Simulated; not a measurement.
# Dielectric function of ZrSe₂

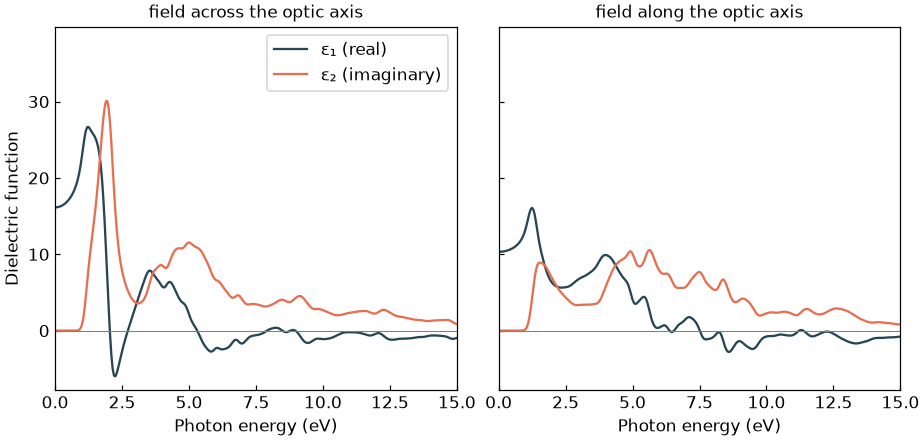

ZrSe₂ (space group P3̄m1, No. 164); a = 3.798 Å and c = 6.192 Å. The program computed the response with PBE, for independent particles, on a mesh of 9 × 9 × 4 k-points, with Gaussian lines of 0.25 eV full width.

The curve of ε₁ starts from ε∞ = 16.14 with the field across the optic axis, which gives a refractive index of 4.02 for light well below the gap. ε₂ is largest at 1.9 eV, where it reaches 30.1, with a further clear peak at 5.0 eV. ε₁ first turns negative at 2.0 eV. With the field along the optic axis, ε₁ starts from 10.32 (an index of 3.21). ε₂ is largest at 5.7 eV (10.5) and almost as large at 4.9 eV, with further clear peaks at 1.5 and 7.5 eV. The smallest vertical gap on the mesh is 1.05 eV.

Weak waves in the curves can still stem from the k-mesh. Local fields are left out. The smallest gap of all, 0.43 eV on the mesh, is indirect; the weak absorption that sets in there needs phonons and is missing here. PBE as a rule gives too small gaps, so direct absorption probably starts at a higher energy in the real crystal.

Measured cost: 74 s on 4 threads of Intel Xeon Platinum 8259CL at 2.50GHz (Skylake/Cascade Lake), shared host (SCF and optical response, PBE, ZrSe2, 3 atoms, k-mesh 7×7×4, cutoff 420 eV, dense mesh 9×9×4).
